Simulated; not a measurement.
Field-gradient calculation, with input and output: NaCl

NaCl (Pm-3m, 2 atoms in the cell), computed with DFT, PBEsol, PAW with the program's default frozen-core files, scalar-relativistic, no spin polarisation.

The structure derives from an entry of the Crystallography Open Database. Its volume is 0.94 times that of the source entry. It belongs to a series of runs on one base structure; here: volume scaled by 0.94, PAW files.

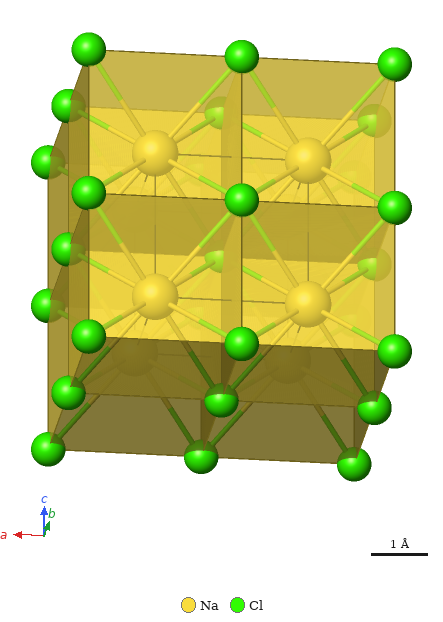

Fig. 1: The structure (polyhedral view of the cell of the calculation, seen at an oblique angle; polyhedra are completed across the faces of the cell).

Input file
```yaml
crystal:
  lattice:
    - [2.8016162709, 0.0, 0.0]
    - [0.0, 2.8016162709, 0.0]
    - [0.0, 0.0, 2.8016162709]
  atoms:
    - { symbol: Na, position: [0.0, 0.0, 0.0] }
    - { symbol: Cl, position: [0.5, 0.5, 0.5] }
kpoints:
  mp_grid: { grid: [8, 8, 8] }
scf:
  occupations: { method: fermi_dirac, width: 0.02 }
hamiltonian:
  xc: pbesol
  pseudopotentials: { kind: paw }
output:
  forces: true
  stress: true
  eigenvalues: true
  efg: { contact_densities: true }
```

Hardware: 1 thread of Intel Xeon (Granite Rapids), 64 GiB of memory available, shared host.

Command:
```bash
dft run input.yaml --threads 1 --pin off --max-ram 3072MiB --backend cpu --events-out ev --progress --plain --runs-dir out
```

What the program printed
```
Engine: dft, x86_64-unknown-linux-gnu
Pseudopotentials: kind: paw
Pseudopotential: Na, paw, valence charge 9, recommended cutoff 420 eV (normal), Na.paw
Pseudopotential: Cl, paw, valence charge 7, recommended cutoff 420 eV (normal), Cl.paw
Functional definition: PBEsol
  exchange = pbesol_x
  correlation = pbesol_c
Crystal: 2 atoms, lattice volume = 21.990 Å³
Basis set: ecut = 420 eV, 437 PW (Γ), exchange–correlation on 40×40×40 points (8 copies of the dense FFT grid, shifted against one another)
Bands: 12, of which v1, the nominal top of the filled ones, is band 8 counted from 1 (7 counted from 0)
Symmetry: 48 space group operations
Space group: Pm-3m (ITA 221), of the structure as read, at distance tolerance 2.8e-5 Å
k-points: 35 of 512
Non-local potential: Na, projectors of the file, l = 0: 3, l = 1: 2, l = 2: 1
Non-local potential: Cl, projectors of the file, l = 0: 2, l = 1: 2, l = 2: 2
PAW form: soft (Blöchl's): semilocal exchange-correlation on the pseudo side does not see the compensation charge
PAW frozen core: Na, regenerated for the run's functional, and the local potential with it (the file was generated under x = pbe(κ = 0.804, μ = 0.2195149727645171), c = pbe(β = 0.06672455060314922))
PAW frozen core: Cl, regenerated for the run's functional, and the local potential with it (the file was generated under x = pbe(κ = 0.804, μ = 0.2195149727645171), c = pbe(β = 0.06672455060314922))
PAW one-centre angular grid: Na, 110 points (default); XC on 64 Gauss nodes
PAW one-centre angular grid: Cl, 110 points (default); XC on 64 Gauss nodes
Initial density: superposition of atomic densities (neutral atoms: chi_scale 0, normalization atom), corrected by the library's trained network
Initial wavefunctions: pseudopotential atomic-orbital guess
Functional: x = pbesol(κ = 0.804, μ = 0.12345679012345678), c = pbesol(β = 0.046)
SCF iter   1: F=—  HF=-2537.505089 eV  |F-HF|=—  |Δ(HF+E_count)|=         —  Δρ=6.32e-3  dr2=6.35e-3  ethr=1.77e-3  ⟨swp⟩=6.5  Hψ=2647  notcnv=0
preconditioner: auto → none  [insulator: Δε(μ)=3.815 eV  Ē_g=23.646 eV  σ=0.020 eV  W_gap=1.00  n_scr=6 (ndim 8)  ℏωp=29.6 eV  f_vac=0.000  D(μ)=0.00/eV (n_scr^D=0)  ε∞_Penn≈2.6]
SCF iter   2: F=—  HF=-2537.501298 eV  |F-HF|=—  |Δ(HF+E_count)|=   3.79e-3  Δρ=2.32e-3  dr2=8.68e-4  ethr=3.97e-5  ⟨swp⟩=2.9  Hψ=1110  notcnv=0
SCF iter   3: F=—  HF=-2537.501201 eV  |F-HF|=—  |Δ(HF+E_count)|=   9.67e-5  Δρ=5.43e-4  dr2=3.33e-5  ethr=5.42e-6  ⟨swp⟩=2.0  Hψ=829  notcnv=0
SCF iter   4: F=—  HF=-2537.501136 eV  |F-HF|=—  |Δ(HF+E_count)|=   6.44e-5  Δρ=2.50e-4  dr2=1.41e-5  ethr=2.08e-7  ⟨swp⟩=2.0  Hψ=694  notcnv=0
SCF iter   5: F=—  HF=-2537.501133 eV  |F-HF|=—  |Δ(HF+E_count)|=   3.25e-6  Δρ=1.38e-4  dr2=3.67e-6  ethr=8.80e-8  ⟨swp⟩=1.8  Hψ=528  notcnv=0
SCF iter   6: F=—  HF=-2537.501132 eV  |F-HF|=—  |Δ(HF+E_count)|=   1.42e-6  Δρ=2.26e-5  dr2=1.03e-7  ethr=2.29e-8  ⟨swp⟩=3.0  Hψ=696  notcnv=0
SCF iter   7: F=-2537.501132 eV  HF=-2537.501132 eV  |F-HF|=1.37e-9  |Δ(HF+E_count)|=   3.67e-8  Δρ=3.17e-6  dr2=1.85e-9  ethr=6.25e-10  ⟨swp⟩=4.0  Hψ=1251  notcnv=0
SCF 1 converged in 7 iterations: F = -2537.501132 eV  dr2 = 1.85e-9
  greatest PAW one-centre occupation: 1.000 electrons in one spin orbital (limit 2), on the Na atom at site 0 (counted from 0), in its partial waves of l = 0
SCF converged after 7 iterations
Free energy (F): -2537.501132 eV
Harris-Foulkes:  -2537.501132 eV  (|F-HF|=1.37e-9)
Internal energy: -2537.501132 eV  (E = F + TS)
E sigma→0 (E₀):  -2537.501132 eV
Fermi energy:    13.380160 eV
--- Per-component energies (eV) ---
  E_band       = -109.896144
  E_kinetic    = 297.207529
  E_local      = -1117.525296  (includes V_loc(G=0)·N_el)
  E_nonlocal   = 147.224730
  E_hartree    = 389.195700
  E_xc         = -150.813380
  E_vxc        = -179.664490  (∫ρ·V_xc dr)
  E_paw        = -895.355144  (= ΣΔE_a)
  E_vpaw       = -35.531018  (= ΣTr[D̂ρ^β])
  E_aug_tail   = 0.000069  (compensation charges beyond the density's cutoff)
  E_ewald      = -1207.568465
  E_core_change = 0.133126  (= ΣΔE_core)
  E_smearing   = -0.000000  (= −TS)
  E_closure    = 0.000000  (closes the sum)
  Σ components = -2537.501132   (vs F -2537.501132, Δ=0.00e0)
--- Forces (eV/Å), atoms counted from 1 ---
  atom   1  Na    -0.00000000     0.00000000     0.00000000
  atom   2  Cl     0.00000000    -0.00000000     0.00000000
  max |Σ_I F_I| component: 3.39e-30 eV/Å
--- Stress (GPa, compression-positive) ---
       76.079865       0.000000       0.000000
        0.000000      76.079865       0.000000
        0.000000       0.000000      76.079865
  P = ⅓ Tr σ = 76.0799 GPa (760.799 kbar)
--- PAW observables at the nuclei: V_zz in 10²¹ V/m², potentials from the cell's mean, atoms counted from 1 ---
  atom   1  Na V_zz =    -0.000000   η = 0.0000   by run symmetry: forbidden
            electrostatic potential = -983.869015 V   contact ρ = 5877.733867 e/Å³
  atom   2  Cl V_zz =    +0.000000   η = 0.0000   by run symmetry: forbidden
            electrostatic potential = -1781.821511 V   contact ρ = 24015.197039 e/Å³
--- Band table (eV; the first three rows and the last of 35) ---
  k-point 0: bands = ["-39.4217", "-11.4287", "-11.4287", "-11.4287", "-6.1088", "10.0468", "10.0468", "10.0468", "17.4380", "17.4380", "19.2040", "28.5338"]
  k-point 1: bands = ["-39.4168", "-11.5204", "-11.4220", "-11.4220", "-5.8714", "8.7515", "10.1142", "10.1142", "17.6901", "18.3836", "20.2010", "27.4473"]
  k-point 2: bands = ["-39.4050", "-11.7267", "-11.4056", "-11.4056", "-5.2569", "6.4832", "10.2852", "10.2852", "18.4147", "19.3834", "23.1318", "25.6153"]
  k-point 34: bands = ["-39.3301", "-11.6525", "-11.6525", "-11.6525", "-2.0109", "6.1457", "6.1457", "6.1457", "17.3068", "17.3068", "17.3068", "29.0580"]
```

Results in brief

| quantity | value |
| --- | --- |
| outcome | converged |
| space group (tolerance 0.01 Å) | Pm-3m (221) |
| electrons treated | 16 |
| free energy | −2537.5011 eV |
| Fermi energy | 13.380 eV |
| gap on the k-point mesh | 3.88 eV |
| pressure | 76.08 GPa |
| field gradient V_zz (10²¹ V/m²) | zero at all sites |
| largest force (length of the vector) | under 0.001 eV/Å |
| wall time | 2 s |
| peak memory | 0.31 GiB |

Remarks

The cell is under a pressure of 76 GPa at this level, so it is not at its equilibrium volume.
